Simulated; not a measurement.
# Which axis? Three views of NaWO₃

NaWO₃ in the trigonal space group R3̄c; a = 5.473 Å and c = 13.417 Å. The picture shows the structure after relaxing cell and atoms with PBEsol.

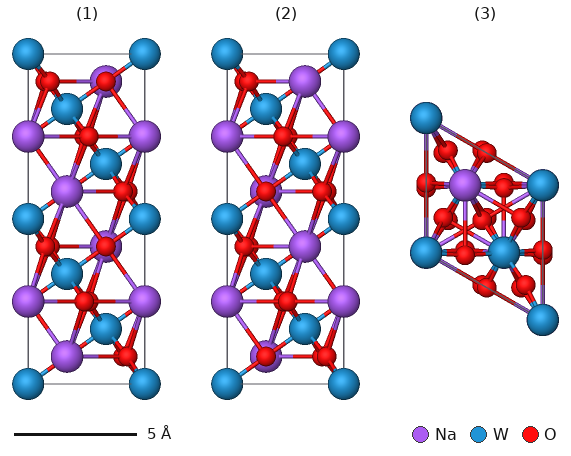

## Questions

1. Which panel looks down c?

## Answers

1. Panel (3). Down c the outline of a hexagonal cell is a rhombus with angles of 60° and 120°, 5.47 Å on a side. The other two show rectangles of 4.74 by 13.42 Å, since a and b make an angle of 120° and so one of them is seen foreshortened.

Atoms that lie behind one another merge in such a view: the 50 balls drawn show at 30 places down a, 30 places down b and 28 places down c.

Cost of the run (cell relaxation, PBEsol, NaWO3, 10 atoms, k-mesh 12×12×12, cutoff 420 eV): 65 s of wall time on 4 threads of Intel Xeon 6975P-C (Granite Rapids), shared host.
